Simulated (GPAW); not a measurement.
**MgB2: density, localisation and related maps**

Input file:

```
from ase import Atoms
from ase.dft.bandgap import bandgap
from ase.io import write
from ase.units import Bohr, GPa
from gpaw import GPAW, PW
from gpaw.elf import elf_from_dft_calculation

atoms = Atoms(['Mg', 'B', 'B'],
              cell=[[3.085, 0.0, 0.0],
                    [-1.5425, 2.6716883707, 0.0],
                    [0.0, 0.0, 3.523]],
              scaled_positions=[[0.0, 0.0, 0.0],
                                [0.6666666667, 0.3333333333, 0.5],
                                [0.3333333333, 0.6666666667, 0.5]],
              pbc=True)

calc = GPAW(mode=PW(800),
            xc='PBE',
            kpts={'size': (10, 10, 8), 'gamma': True},
            occupations={'name': 'methfessel-paxton', 'order': 0, 'width': 0.014},
            nbands=17,
            convergence={'density': 1e-05, 'energy': 1e-05},
            maxiter=150,
            txt='gpaw.txt')
atoms.calc = calc
energy = atoms.get_potential_energy()
forces = atoms.get_forces()
stress = atoms.get_stress()
calc.write('gs.gpw')
write('result.traj', atoms)
print(f'Energy: {energy:.6f} eV')
print('Forces (eV/A):')
print(forces.round(4))
print('Stress (GPa):', (stress / GPa).round(3))
print('Fermi level:', round(calc.get_fermi_level(), 4), 'eV')
print(f'Gap: {bandgap(calc)[0]:.4f} eV, direct: {bandgap(calc, direct=True)[0]:.4f} eV')

# fields on the real-space grid
write('density.cube', atoms, data=calc.get_pseudo_density() * Bohr**3)
write('potential.cube', atoms, data=calc.get_electrostatic_potential())
write('elf.cube', atoms, data=elf_from_dft_calculation(calc).data)
```

Command:

```sh
OMP_NUM_THREADS=1 python run.py
```

Below, planes, directions and counts refer to the conventional cell (a = 3.08 Å, b = 3.09 Å, c = 3.52 Å, α = 90.00°, β = 90.00°, γ = 120.00°).

Space group P6/mmm.

Theory: GPAW Kohn-Sham DFT of a periodic cell, PBE, GPAW PAW data sets (gpaw-data 1.2.1) in GPAW 26.7.0.

The density is the valence pseudo-density of a PAW calculation; it isn't the true density close to the nuclei.

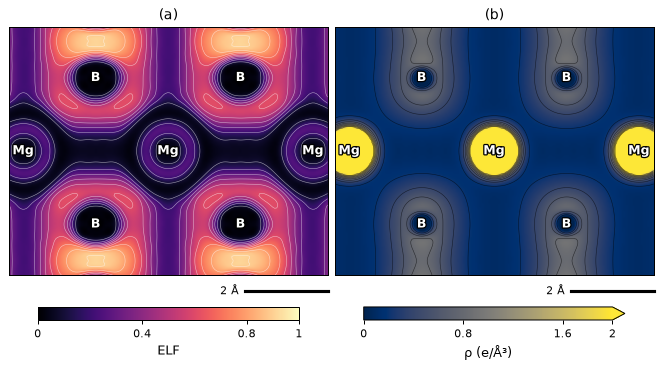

Figure 1. (a) ELF; (b) valence charge density (pseudo) on the (110) plane of the conventional cell.

Interpret the plot.

- The section cuts through Mg and B sites.
- Mg–B (2.51 Å): ρ is about 0.21 e/Å³ halfway; the ELF peaks at about 0.60 in the valence shell of B, 0.9 Å from its nucleus, and is about 0.40 at the midpoint.
- Between the atoms the lowest density in this plane is 0.1 e/Å³.

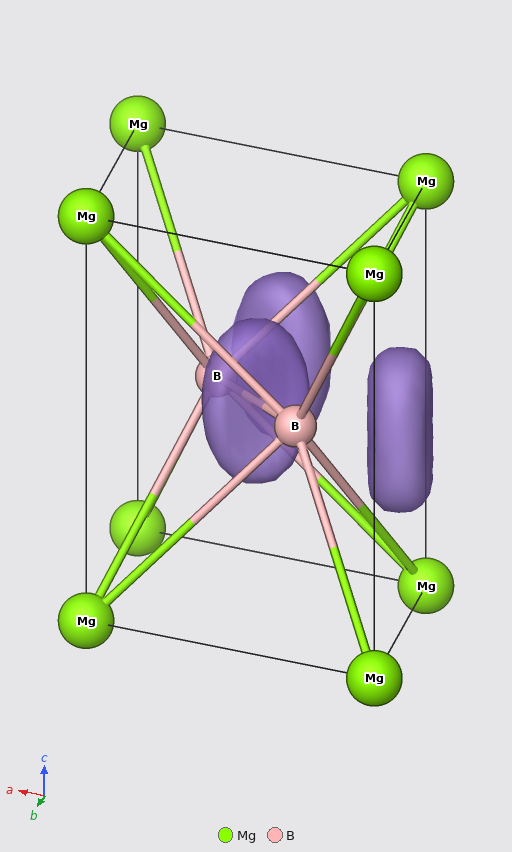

Figure 2. Isosurface of the ELF at 0.8 (purple), seen at an oblique angle. Core shells and regions of very low density are left out. Sticks mark near contacts.

Describe the localisation domains.

The surface consists of three regions between bonded B–B atoms (shared pairs), counted in one cell of 3 atoms. Regions shared between cells count once. Along the contacts the grid gives the following. B–B (1.78 Å): the ELF peaks at about 0.90 between the atoms.

Cost: the PBE single point behind this (3 atoms in its input) needed 31 s on one thread of Intel Xeon at 2.7 GHz. The host was shared with other jobs.
